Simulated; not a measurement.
# HfO₂: Seebeck coefficient, conductivity and power factor with electrons

HfO₂ in the cubic space group Fm3̄m, a = 5.115 Å, at 300 K. The bands were computed in Quantum ESPRESSO with PBE on 16 × 16 × 16 k-points. The Boltzmann equation is solved for rigid bands with a constant relaxation time τ.

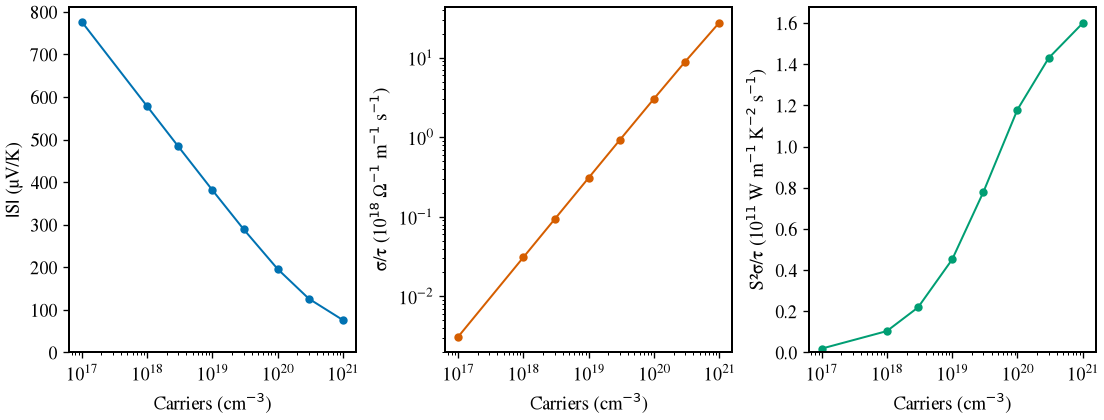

More electrons conduct better but lower |S|; S²σ weighs the two. Here S²σ/τ still rises at 10²¹ cm⁻³, the heaviest doping shown, where |S| is 76 µV/K. To turn this into a power factor one needs τ, which these bands don't give: with τ = 10 fs it would be 16 µW cm⁻¹ K⁻². Dopants may not dissolve in such amounts. Spin–orbit coupling is left out. Pure HfO₂ takes this form only at high temperature.

Measured cost of this study's runs, whether or not they are used above (Quantum ESPRESSO's pw.x, HfO2, 3 atoms), all on 4 MPI ranks of Intel Xeon 6975P-C (Granite Rapids), shared host:

| run | level | k-mesh | cutoff | dense mesh | runs | wall time |
| --- | --- | --- | --- | --- | --- | --- |
| SCF | PBE | 8×8×8 | 84 Ry | – | 1 | 14 s |
| states at fixed density | PBE | 16×16×16 | 84 Ry | 16×16×16 | 1 | 15 s |
| bands at fixed density | PBE | – | 84 Ry | – | 9 | 2.5 to 26 s each |
| SCF | PBE | 6×6×6 | 84 Ry | – | 4 | 6 to 15 s each |
| relaxation of atoms | PBE | 6×6×6 | 84 Ry | – | 2 | 24 to 33 s each |
| SCF | PBE, spin-orbit | 8×8×8 | 84 Ry | – | 1 | 46 s |
| states at fixed density | PBE, spin-orbit | 14×14×14 | 84 Ry | 14×14×14 | 1 | 44 s |
| bands at fixed density | PBE, spin-orbit | – | 84 Ry | – | 3 | 9.5 s to 1.8 min each |
| SCF | PBE | 8×8×8 | 60 Ry | – | 1 | 14 s |
| states at fixed density | PBE | 16×16×16 | 60 Ry | 16×16×16 | 1 | 12 s |
| bands at fixed density | PBE | – | 60 Ry | – | 3 | 4 to 18 s each |

Each time is that of one step. Some steps read the files of earlier runs, which need not all be listed here.

[This study's Quantum ESPRESSO runs used version 7.5.]
